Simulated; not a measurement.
# Electronic density of states of CsPbCl₃

CsPbCl₃ (space group Pm3̄m, No. 221); a = 5.605 Å. A PBE calculation by the program (a plane-wave cutoff of 420 eV and 6 × 6 × 6 k-points); the density of states was taken on 8 × 8 × 8 k-points. The curves are smoothed (Gaussian, σ = 0.1 eV). Zero is the top of the valence band. Much of the empty weight without a curve is what the projection leaves unassigned; part of that should be Cs 5d, which it lacks.

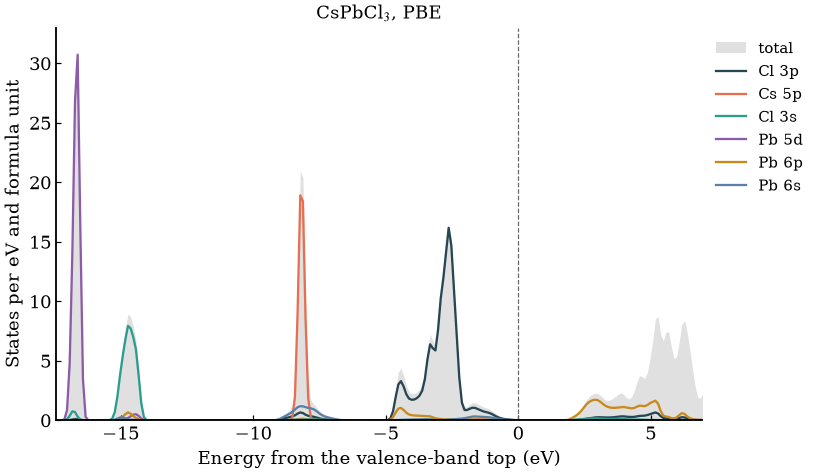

**What are the lowest empty states made of?** Mostly Pb 6p (76 %), counted over 1.5 eV from the edge.

**What are the highest filled states made of?** Mainly Cl 3p (62 %) with Pb 6s (28 %), counted over the uppermost 1 eV.

**Which shell gives the states near −16.7 eV, and how many electrons per formula unit do they hold?** Almost purely Pb 5d (97 %); 10 electrons.

With PBE, a closed shell like Pb 5d comes out too close to the valence-band top. PBE as a rule gives too small a gap. Spin–orbit coupling is left out. It splits the 6p states of Pb by over 1 eV, which narrows such gaps, often by several tenths of an eV. The Cs 5p level splits in two as well.

Run time: 10 s on 4 threads of Intel Xeon Platinum 8375C at 2.90GHz (Ice Lake), shared host (SCF, bands and DOS, PBE, CsPbCl3, 5 atoms, k-mesh 6×6×6, cutoff 420 eV, dense mesh 8×8×8).
